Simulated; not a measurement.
# GaN: density of states, PBEsol and LDA

GaN in the cubic space group F4̄3m, with a = 4.507 Å. The same cell was run with PBEsol and LDA. Each set counts from its own valence-band top. Curves are smoothed (Gaussian, σ = 0.1 eV).

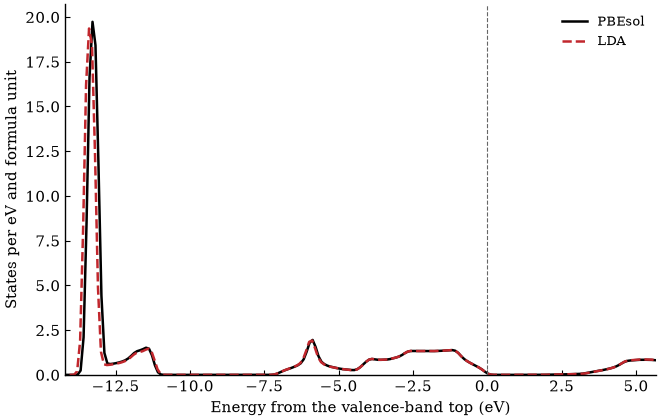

Means are taken over the group of filled bands that holds most of a shell.

```
 level  gap (eV)  mean energy of filled Ga 3d (eV)  mean energy of filled N 2p (eV)
PBEsol      1.66                            −13.11                            −2.87
   LDA      1.73                            −13.22                            −2.87
```

The gap is 0.07 eV wider with LDA. Counted from the valence-band top, the filled Ga 3d states lie at −13.11 eV on average with PBEsol and at −13.22 eV with LDA.

Values given without a source come from calculations.

What the underlying runs cost (SCF, bands and DOS, GaN, 2 atoms, k-mesh 10×10×10, cutoff 420 eV, dense mesh 18×18×18), all on 4 threads of Intel Xeon Platinum 8581C at 2.10GHz (Emerald Rapids), shared host:

| level | wall time |
| --- | --- |
| PBEsol | 1.5 s |
| LDA | 1.5 s |
